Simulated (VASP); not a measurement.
The system is BaThO3, space group Pm-3m.

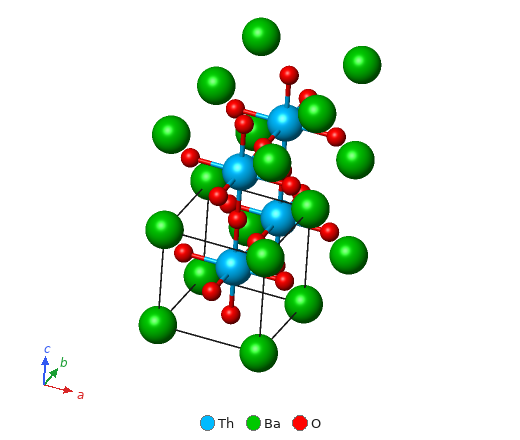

The structure (thorium blue, barium green, oxygen red). 1×2×2 cells are drawn. Some periodic images of atoms are drawn too.

```
Th Ba O
1.0
     4.48000    0.00000    0.00000
     0.00000    4.48000    0.00000
     0.00000    0.00000    4.48000
Th Ba O
1 1 3
Direct
  0.50000 0.50000 0.50000
  0.00000 0.00000 0.00000
  0.50000 0.00000 0.50000
  0.00000 0.50000 0.50000
  0.50000 0.50000 0.00000
```

Method: LDA; plane waves and PAW (Th, Ba_sv_GW, O) (VASP 6.6.1). Settings: PAW datasets (Th, Ba_sv_GW, O), PAW release PBE 64, 8×8×8 k-mesh, ENCUT 520 eV, ISMEAR 0, SIGMA 0.01 eV.

The database entry behind the starting cell is an old determination (1934), so it need not match the best structure at ambient conditions.

Predict the Born effective charge.

Neutrality makes the Born charges add up to zero. The most electronegative element, O, alone carries negative charge. Symmetry leaves 3 kinds of site among the 5 atoms, and equivalent atoms share their principal values. Mean Born effective charge: Th1 5.03, Ba2 2.76, O3 -2.59 e.

Born effective charge (e), principal values of the symmetric part by kind of site:

| atom | atoms with these values | low | middle | high | mean |
| --- | --- | --- | --- | --- | --- |
| Th1 | 1 | 5.03 | 5.03 | 5.03 | 5.03 |
| Ba2 | 1 | 2.76 | 2.76 | 2.76 | 2.76 |
| O3 | 3 | -4.60 | -1.59 | -1.59 | -2.59 |

In full for Ba2:

```
2.76 0.00 0.00
0.00 2.76 0.00
0.00 0.00 2.76
```

Cost of the run (VASP, dielectric response, LDA, BaThO3, 5 atoms, k-mesh 8×8×8, cutoff 520 eV): 4.1 min of wall time on 8 MPI ranks of AMD EPYC 9R45 (Zen 5), shared host.

[Lines on the potential files, build, host, timing and source positions are cut from VASP's logs without a mark.]

[Logs are printed without paths, hosts, clocks, repeated set-up lines and the standing remarks that a program may print on its own settings, such as how far it seeks lower states.]

[Hosts, paths, dates, database ids (printed as entryN), source tags and the programs' standing remarks are cut or masked in the printed files.]
